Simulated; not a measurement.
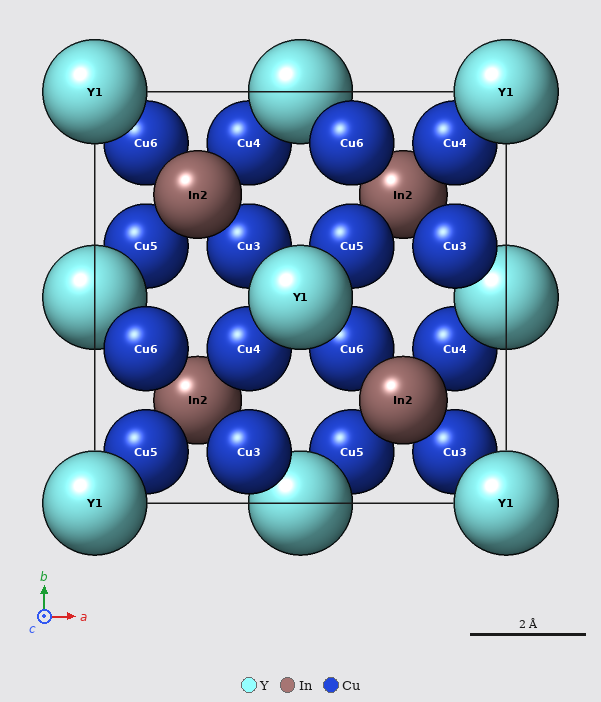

The input geometry (spheres-only view of the cell 4 times as large as that of the calculation, set on its symmetry axes, along the c axis; atoms are numbered from 1 in the order of the input).

## Run report: YInCu4, single-point calculation

The run: single-point calculation of YInCu4 (F-43m, 6 atoms in the cell). Method and program: DFT LDA, scalar-relativistic, plane waves, PAW, no spin polarisation.

The structure derives from a Materials Project entry. Figures and captions count atoms from 1; the log counts them from 0 in places.

**Input**
```yaml
crystal:
  lattice:
    - [0.0, 3.58896031, 3.58896031]
    - [3.58896031, 0.0, 3.58896031]
    - [3.58896031, 3.58896031, 0.0]
  atoms:
    - { symbol: "Y", position: [0.0, 0.0, 0.0] }
    - { symbol: In, position: [0.75, 0.75, 0.75] }
    - { symbol: Cu, position: [0.37533496, 0.37533496, 0.37533496] }
    - { symbol: Cu, position: [0.87399513, 0.37533496, 0.37533496] }
    - { symbol: Cu, position: [0.37533496, 0.37533496, 0.87399513] }
    - { symbol: Cu, position: [0.37533496, 0.87399513, 0.37533496] }
basis:
  ecutwfc: 420
  fft_grid_basis: typed
kpoints:
  mp_grid: { grid: [8, 8, 8] }
hamiltonian:
  xc: lda
  pseudopotentials: { kind: paw }
scf:
  occupations: { method: gaussian, width: 0.05 }
output:
  forces: true
  stress: true
  eigenvalues: true
  bader: true
  write_density: true
  volumetric_format: npy
```

Command:
```bash
dft run input.yaml --threads 2 --pin off --max-ram 4096MiB --backend cpu --events-out ev --progress --plain --runs-dir out
```

**Log**
```
Engine: dft, aarch64-unknown-linux-gnu
Pseudopotentials: kind: paw
Pseudopotential: Y, paw, valence charge 11, recommended cutoff 420 eV (normal), Y.paw
Pseudopotential: In, paw, valence charge 13, recommended cutoff 420 eV (normal), In.paw
Pseudopotential: Cu, paw, valence charge 19, recommended cutoff 420 eV (normal), Cu.paw
Functional definition: SPW92
  exchange = slater_x
  correlation = pw_c
Crystal: 6 atoms, lattice volume = 92.456 Å³
Basis set: ecut = 420 eV, 1807 PW (Γ)
Bands: 60, of which v1, the nominal top of the filled ones, is band 50 counted from 1 (49 counted from 0)
Symmetry: 24 space group operations
Space group: F-43m (ITA 216), of the structure as read, at distance tolerance 4.5e-5 Å
k-points: 29 of 512 (time reversal used)
Non-local potential: Y, projectors of the file, l = 0: 3, l = 1: 2, l = 2: 2, l = 3: 1
Non-local potential: In, projectors of the file, l = 0: 2, l = 1: 2, l = 2: 2, l = 3: 2
Non-local potential: Cu, projectors of the file, l = 0: 3, l = 1: 2, l = 2: 3, l = 3: 1
PAW form: soft (Blöchl's): semilocal exchange-correlation on the pseudo side does not see the compensation charge
PAW frozen core: Y, regenerated for the run's functional, and the local potential with it (the file was generated under x = pbe(κ = 0.804, μ = 0.2195149727645171), c = pbe(β = 0.06672455060314922))
PAW frozen core: In, regenerated for the run's functional, and the local potential with it (the file was generated under x = pbe(κ = 0.804, μ = 0.2195149727645171), c = pbe(β = 0.06672455060314922))
PAW frozen core: Cu, regenerated for the run's functional, and the local potential with it (the file was generated under x = pbe(κ = 0.804, μ = 0.2195149727645171), c = pbe(β = 0.06672455060314922))
PAW one-centre angular grid: Y, 590 points (default); XC on 64 Gauss nodes
PAW one-centre angular grid: In, 590 points (default); XC on 64 Gauss nodes
PAW one-centre angular grid: Cu, 590 points (default); XC on 64 Gauss nodes
Initial density: superposition of atomic densities (neutral atoms: chi_scale 0, normalization atom), corrected by the library's trained network
Initial wavefunctions: pseudopotential atomic-orbital guess
Functional: x = slater, c = lda
SCF iter   1: F=—  HF=-35427.384908 eV  |F-HF|=—  |Δ(HF+E_count)|=         —  Δρ=1.40e-2  dr2=8.00e-2  ethr=1.77e-3  ⟨swp⟩=6.0  Hψ=5647  notcnv=0  defer=3
preconditioner: auto → Resta (q_TF=auto, 2.764 Å⁻¹)  ε∞=9.7  [insulator: Δε(μ)=0.222 eV  Ē_g=10.626 eV  σ=0.050 eV  W_gap=0.51  n_scr=26 (ndim 8)  ℏωp=31.4 eV  f_vac=0.000  D(μ)=0.27/eV (n_scr^D=0)  ε∞_Penn≈9.7]
SCF iter   2: F=—  HF=-35427.362256 eV  |F-HF|=—  |Δ(HF+E_count)|=   2.27e-2  Δρ=3.55e-3  dr2=1.16e-2  ethr=8.00e-5  ⟨swp⟩=2.0  Hψ=2858  notcnv=0  defer=130
SCF iter   3: F=—  HF=-35427.359930 eV  |F-HF|=—  |Δ(HF+E_count)|=   2.33e-3  Δρ=2.12e-3  dr2=3.58e-3  ethr=1.16e-5  ⟨swp⟩=2.5  Hψ=2526  notcnv=0  defer=72
automatic band count: iteration 3 solves 58 bands in place of 60: the levels show a gap, and the empty bands left out lie too high to hold charge; the band table lists the bands solved (type scf.n_extra_bands for more)
SCF iter   4: F=—  HF=-35427.358926 eV  |F-HF|=—  |Δ(HF+E_count)|=   1.00e-3  Δρ=6.93e-4  dr2=4.98e-4  ethr=3.58e-6  ⟨swp⟩=2.0  Hψ=2313  notcnv=0  defer=72
SCF iter   5: F=—  HF=-35427.358780 eV  |F-HF|=—  |Δ(HF+E_count)|=   1.46e-4  Δρ=1.25e-4  dr2=2.37e-5  ethr=4.98e-7  ⟨swp⟩=2.0  Hψ=2493  notcnv=0  defer=72
SCF iter   6: F=—  HF=-35427.358810 eV  |F-HF|=—  |Δ(HF+E_count)|=   3.03e-5  Δρ=1.29e-5  dr2=1.29e-7  ethr=2.37e-8  ⟨swp⟩=2.0  Hψ=2336  notcnv=0  defer=72
SCF iter   7: F=-35427.358810 eV  HF=-35427.358810 eV  |F-HF|=1.91e-8  |Δ(HF+E_count)|=   2.80e-8  Δρ=6.96e-6  dr2=3.95e-8  ethr=1.00e-10  ⟨swp⟩=8.1  Hψ=6810  notcnv=0
SCF 1 converged in 7 iterations: F = -35427.358810 eV  dr2 = 3.95e-8
  greatest PAW one-centre occupation: 1.000 electrons in one spin orbital (limit 2), on the Cu atom at site 3 (counted from 0), in its partial waves of l = 0
```

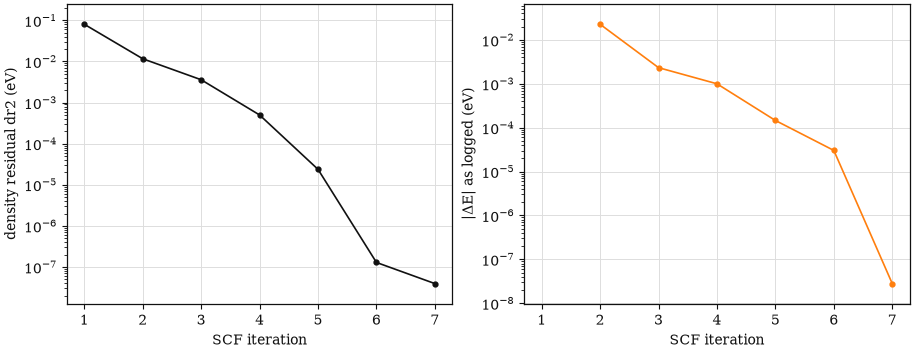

Convergence of the self-consistent field: density residual dr2 and size of the energy change against the SCF iteration. The residual falls at every step.

```
SCF converged after 7 iterations
Free energy (F): -35427.358810 eV
Harris-Foulkes:  -35427.358810 eV  (|F-HF|=1.91e-8)
Internal energy: -35427.358475 eV  (E = F + TS)
E sigma→0 (E₀):  -35427.358643 eV
Entropy (-TS):   -0.000336 eV (-0.056 meV/atom)
Fermi energy:    14.902344 eV
--- Per-component energies (eV) ---
  E_band       = -1613.288245
  E_kinetic    = 1755.655028
  E_local      = -20644.904738  (includes V_loc(G=0)·N_el)
  E_nonlocal   = 1995.909702
  E_hartree    = 9105.142592
  E_xc         = -744.444591
  E_vxc        = -765.593427  (∫ρ·V_xc dr)
  E_paw        = -13110.633580  (= ΣΔE_a)
  E_vpaw       = -2164.669528  (= ΣTr[D̂ρ^β])
  E_aug_tail   = 0.000878  (compensation charges beyond the density's cutoff)
  E_ewald      = -13786.496529
  E_core_change = 2.412763  (= ΣΔE_core)
  E_smearing   = -0.000336  (= −TS)
  E_closure    = -0.000000  (closes the sum)
  Σ components = -35427.358810   (vs F -35427.358810, Δ=0.00e0)
--- Forces (eV/Å), atoms counted from 1 ---
  atom   1  Y     -0.00000000     0.00000000     0.00000000
  atom   2  In     0.00000000     0.00000000    -0.00000000
  atom   3  Cu     0.00516207     0.00516207     0.00516207
  atom   4  Cu     0.00516207    -0.00516207    -0.00516207
  atom   5  Cu    -0.00516207    -0.00516207     0.00516207
  atom   6  Cu    -0.00516207     0.00516207    -0.00516207
  max |Σ_I F_I| component: 5.72e-17 eV/Å
--- Stress (GPa, compression-positive) ---
       -6.717920      -0.000000      -0.000000
       -0.000000      -6.717920       0.000000
       -0.000000       0.000000      -6.717920
  P = ⅓ Tr σ = -6.7179 GPa (-67.179 kbar)
--- Band table (eV; the first three rows and the last of 29) ---
  k-point 0: bands = ["-97.1572", "-97.1467", "-97.1467", "-97.1467", "-55.0000", "-55.0000", "-55.0000", "-54.9969", "-54.9969", "-54.9844", "-54.9631", "-54.9631", "-54.9631", "-54.8904", "-54.8904", "-54.8904", "-27.5199", "-7.6507", "-7.6507", "-7.6507", "0.5101", "0.5101", "0.5101", "0.5169", "0.5169", "5.6634", "9.7598", "10.4717", "10.4717", "10.4717", "10.7874", "10.7874", "10.7874", "11.0805", "11.0805", "12.2413", "12.2413", "12.2413", "12.3063", "12.3063", "12.3331", "12.3331", "12.3331", "13.0597", "13.0597", "13.0597", "13.5243", "13.5243", "13.5243", "14.0733", "15.0879", "15.0879", "16.0063", "17.5459", "17.5459", "17.5459", "20.4919", "20.4919"]
  k-point 1: bands = ["-97.1569", "-97.1470", "-97.1467", "-97.1467", "-54.9995", "-54.9992", "-54.9992", "-54.9962", "-54.9962", "-54.9818", "-54.9643", "-54.9643", "-54.9631", "-54.8935", "-54.8908", "-54.8908", "-27.5198", "-7.6542", "-7.6508", "-7.6508", "0.5072", "0.5078", "0.5078", "0.5189", "0.5189", "5.8212", "9.7415", "10.4045", "10.4916", "10.4916", "10.7682", "10.8435", "10.8435", "11.1060", "11.1060", "12.1780", "12.1780", "12.2216", "12.2376", "12.2637", "12.2637", "12.3489", "12.3489", "12.8430", "12.8430", "12.9342", "13.0597", "13.6255", "13.6255", "14.3166", "15.1983", "15.1983", "16.1143", "17.6714", "17.6714", "17.8350", "20.1445", "20.2352"]
  k-point 2: bands = ["-97.1561", "-97.1478", "-97.1467", "-97.1467", "-54.9987", "-54.9985", "-54.9985", "-54.9929", "-54.9929", "-54.9743", "-54.9675", "-54.9675", "-54.9631", "-54.9019", "-54.8915", "-54.8915", "-27.5195", "-7.6625", "-7.6513", "-7.6513", "0.4996", "0.5059", "0.5059", "0.5200", "0.5200", "6.2783", "9.4922", "10.3730", "10.5498", "10.5498", "10.7401", "10.9677", "10.9677", "11.2026", "11.2026", "11.9277", "11.9916", "11.9916", "12.1336", "12.1336", "12.2200", "12.2286", "12.3235", "12.3235", "12.5738", "12.5738", "13.0597", "13.8011", "13.8011", "14.1096", "15.4300", "15.4300", "16.7612", "17.6595", "17.6839", "17.6839", "20.0909", "20.0909"]
  k-point 28: bands = ["-97.1522", "-97.1518", "-97.1467", "-97.1467", "-54.9951", "-54.9951", "-54.9899", "-54.9897", "-54.9806", "-54.9794", "-54.9724", "-54.9723", "-54.9384", "-54.9354", "-54.8954", "-54.8954", "-27.5188", "-7.6650", "-7.6639", "-7.6565", "0.4924", "0.4954", "0.4997", "0.5189", "0.5203", "8.2578", "9.0956", "9.5330", "10.3476", "10.9928", "11.1052", "11.1054", "11.1496", "11.1921", "11.2642", "11.4173", "11.4764", "11.6038", "11.6951", "11.6999", "11.8820", "12.0970", "12.1208", "12.1337", "12.1676", "12.5483", "12.5769", "12.6845", "13.0477", "14.9025", "16.0212", "16.3738", "16.7560", "17.1102", "18.6139", "19.8688", "19.8776", "21.4953"]
--- Bader charges: 6 sites ---
  site symbol  charge [e]  shift [e]
     0      Y      1.4960     0.0000
     1     In     -0.0965     0.0000
     2     Cu     -0.3499     0.0000
     3     Cu     -0.3499     0.0000
     4     Cu     -0.3499     0.0000
     5     Cu     -0.3499     0.0000
  estimated error of the sums over rays = 3.2e-4 e
```

**Results in brief**

```csv
quantity,value
outcome,converged
space group (tolerance 0.01 Å),F-43m (216)
electrons treated,100
free energy,−35427.3588 eV
Fermi energy,14.902 eV
gap on the k-point mesh,none (metallic)
pressure,−6.72 GPa
largest force (length of the vector),0.009 eV/Å
hardware,"2 threads of Arm Neoverse N1, 98 GiB of memory available, shared host"
wall time,39 s (CPU time 77 s)
peak memory,0.41 GiB
```

**Notes**

The cell is under a tension of 6.7 GPa at this level, so it is not at its equilibrium volume.
